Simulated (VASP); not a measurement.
The system is WO3, space group P6/mmm.

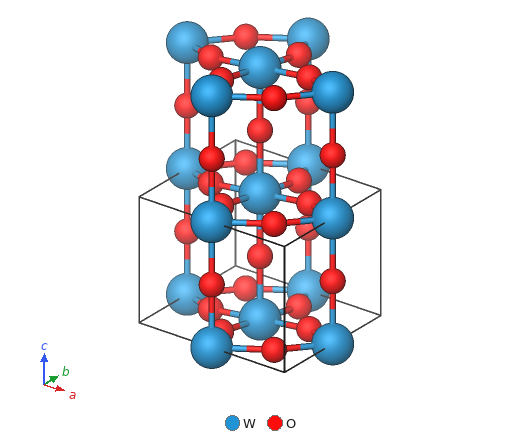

The structure (tungsten blue, oxygen red). 1×1×2 cells are drawn. Some periodic images of atoms are drawn too.

The structure is hexagonal, space group P6/mmm (No. 191). Conventional cell: a = 7.298 Å, b = 7.298 Å, c = 3.899 Å, α = 90.00°, β = 90.00°, γ = 120.00°. W has 6 O at 1.89 to 1.95 Å nearest. Nearest to O lie 2 W at 1.95 Å. Nearest to O lie 2 W at 1.89 Å. Farther neighbours and most contacts between anions are not listed.

```
W O
1.0
     7.29800    0.00000    0.00000
    -3.64900    6.32025    0.00000
     0.00000    0.00000    3.89900
W O
3 9
Direct
  0.50000 0.00000 0.00000
  0.50000 0.50000 0.00000
  0.00000 0.50000 0.00000
  0.50000 0.00000 0.50000
  0.50000 0.50000 0.50000
  0.00000 0.50000 0.50000
  0.21200 0.42400 0.00000
  0.78800 0.21200 0.00000
  0.57600 0.78800 0.00000
  0.78800 0.57600 0.00000
  0.21200 0.78800 0.00000
  0.42400 0.21200 0.00000
```

Method: LDA, no spin polarisation; plane waves and PAW (W_sv_GW, O_GW) (VASP 6.6.1). Run with PAW datasets (W_sv_GW, O_GW), PAW release LDA 64, 3×3×6 k-mesh, ENCUT 440 eV, ISMEAR 0, SIGMA 0.01 eV.

The highest empty bands on the path are converged less tightly, to about 0.1 eV.

**Question.** Predict the electronic bands.

The 96 valence electrons fill 48 bands exactly, which allows a gap. On this path the gap is indirect, 0.50 eV, with the valence top at A and the conduction bottom at Γ. The least direct gap is 1.39 eV.

Electronic bands along the path, in eV, zero at the valence-band top; v1 is the highest filled band, c1 the lowest empty one:

```tsv
point	v4	v3	v2	v1	c1	c2	c3	c4
Γ	-1.09	-0.94	-0.89	-0.89	0.50	0.62	0.62	2.38
M	-1.18	-0.91	-0.87	-0.82	0.58	2.51	2.58	2.59
K	-1.32	-1.09	-1.09	-0.67	1.68	1.68	1.88	2.40
Γ	-1.09	-0.94	-0.89	-0.89	0.50	0.62	0.62	2.38
A	-1.29	-0.08	0.00	0.00	2.41	2.41	3.73	3.78
L	-0.59	-0.54	-0.44	-0.03	2.63	3.51	3.76	4.14
H	-0.84	-0.31	-0.22	-0.22	2.46	3.96	3.96	3.99
A	-1.29	-0.08	0.00	0.00	2.41	2.41	3.73	3.78
jump to L	-0.59	-0.54	-0.44	-0.03	2.63	3.51	3.76	4.14
M	-1.18	-0.91	-0.87	-0.82	0.58	2.51	2.58	2.59
jump to K	-1.32	-1.09	-1.09	-0.67	1.68	1.68	1.88	2.40
H	-0.84	-0.31	-0.22	-0.22	2.46	3.96	3.96	3.99
```

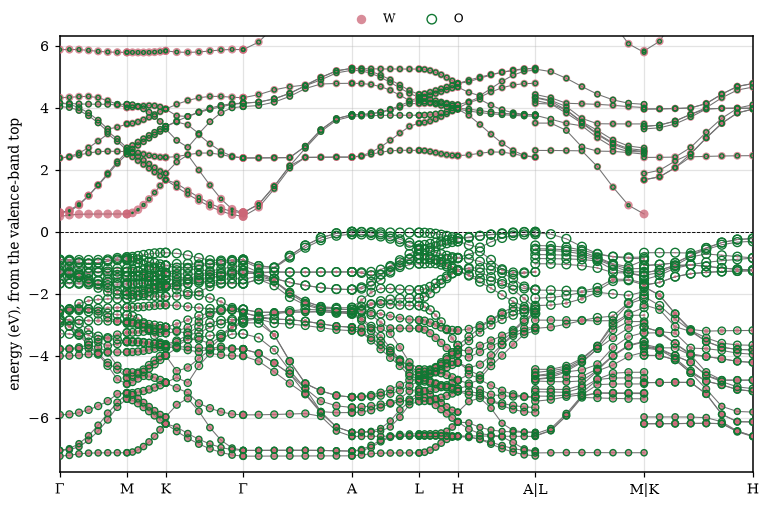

Electronic bands along the path; dots are coloured as in the legend, and their area grows with the weight.

Run time: 1.9 min on 8 MPI ranks of AMD EPYC 7R43 (Zen 3), shared host (VASP, SCF and bands, LDA, WO3, 12 atoms, k-mesh 3×3×6, cutoff 440 eV).

[Lines on the potential files, build, host, timing and source positions are cut from VASP's logs without a mark.]

[Logs are printed without paths, hosts, clocks, repeated set-up lines and the standing remarks that a program may print on its own settings, such as how far it seeks lower states.]

[Hosts, paths, dates, database ids (printed as entryN), source tags and the programs' standing remarks are cut or masked in the printed files.]

[Pressures printed for these runs are not shown converged in the cutoff: they can be off by several GPa and have the wrong sign.]

[In band tables of VASP the shares of atoms and orbitals are scaled to a sum of 1 inside the atoms' spheres.]
